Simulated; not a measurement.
# InCl₃ seen along its three axes

InCl₃ (space group P6₃/mmc, No. 194), a = 8.967 Å and c = 3.409 Å. The picture shows the structure after relaxing cell and atoms with r²SCAN with rVV10 dispersion.

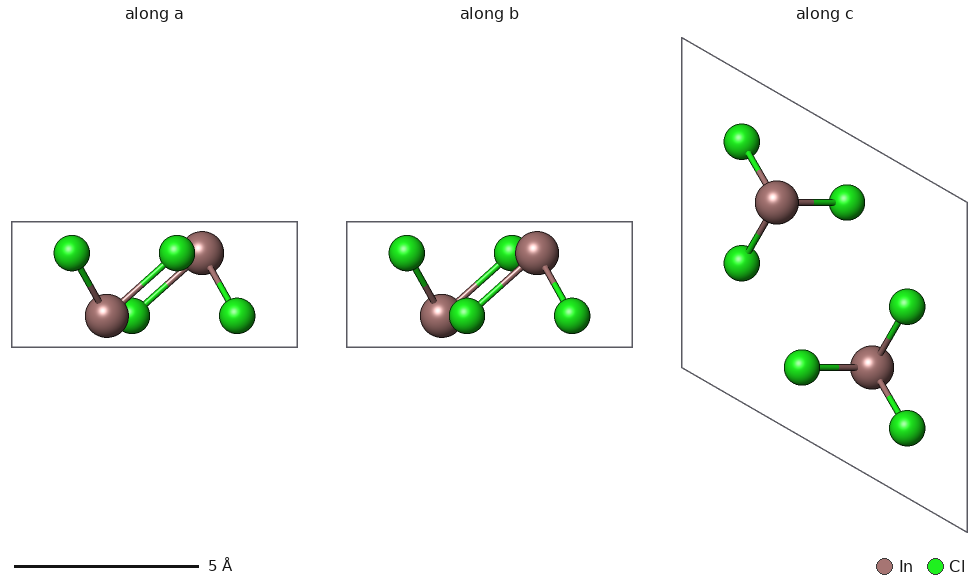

Down c the outline of the cell is a rhombus with angles of 60° and 120°, 8.97 Å on a side. The other two views show the cell's height c = 3.41 Å.

The run says nothing on whether this crystal structure is the stable one.

The run (cell relaxation, r2SCAN+rVV10, InCl3, 8 atoms, k-mesh 3×3×6, cutoff 520 eV) took 71 s on 4 threads of Arm Neoverse V1, shared host.
